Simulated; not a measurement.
Two G0W0 runs on Ta3N5 (Cmcm).

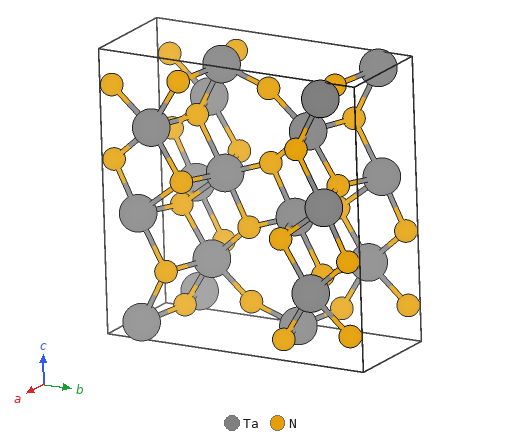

The structure (tantalum grey, nitrogen orange). Some periodic images of atoms are drawn too.

```
Ta N
1.0
     1.94310   -5.10590    0.00000
     1.94310    5.10590    0.00000
     0.00000    0.00000   10.26240
Ta N
6 10
Direct
  0.80290 0.19710 0.25000
  0.19710 0.80290 0.75000
  0.86545 0.13455 0.55906
  0.13455 0.86545 0.05906
  0.13455 0.86545 0.44094
  0.86545 0.13455 0.94094
  0.23678 0.76322 0.25000
  0.76322 0.23678 0.75000
  0.95299 0.04701 0.11949
  0.04701 0.95299 0.61949
  0.04701 0.95299 0.88051
  0.95299 0.04701 0.38051
  0.69138 0.30862 0.07378
  0.30862 0.69138 0.57378
  0.30862 0.69138 0.92622
  0.69138 0.30862 0.42622
```

The cell and positions come from the Crystallography Open Database and are kept as given unless a step says otherwise. Spin-orbit coupling is left out unless a run names it. PAW set soft_2, made with PBE.

The first (start r2SCAN, 4×4×2 mesh, 1024 empty bands, screening to 170 eV; 1 × NVIDIA H100 80GB HBM3 (shared by 6 runs) with 3 threads of AMD EPYC 7R13 (Zen 3), shared host) gave, on its mesh: starting gap 1.59 eV, G0W0 gap 1.95 eV, RPA ε∞ (mean) 9.46, 4.3 min.

The second gave: starting gap 1.59 eV, G0W0 gap 1.73 eV, RPA ε∞ (mean) 9.62, 39 s.

Q: What was changed in the input? Choose among start, files, mesh, bands and cutoff, frequency model or another key.

Changed: empty bands from 1024 to 168 and screening cutoff (eV) from 170.0 to 51. The starting gap stayed, which rules out the functional and points to the GW step. Other changes could give like numbers; this is the one that was made.

Limits: not at the basis limit; no spin-orbit coupling.

[Paths, hosts, dates, memory and timing lines, banners, echoed tables and standing remarks are left out of the program output.]

[Logs are printed without paths, hosts, clocks, repeated set-up lines and the standing remarks that a program may print on its own settings, such as how far it seeks lower states.]

[Runs of the session that timed out or met a known fault of the program may be left out.]

[Cells called generated may have been cut or substituted from an entry of the Crystallography Open Database or the Materials Project.]

[Hosts, paths, dates, database ids (printed as entryN), source tags and the programs' standing remarks are cut or masked in the printed files.]
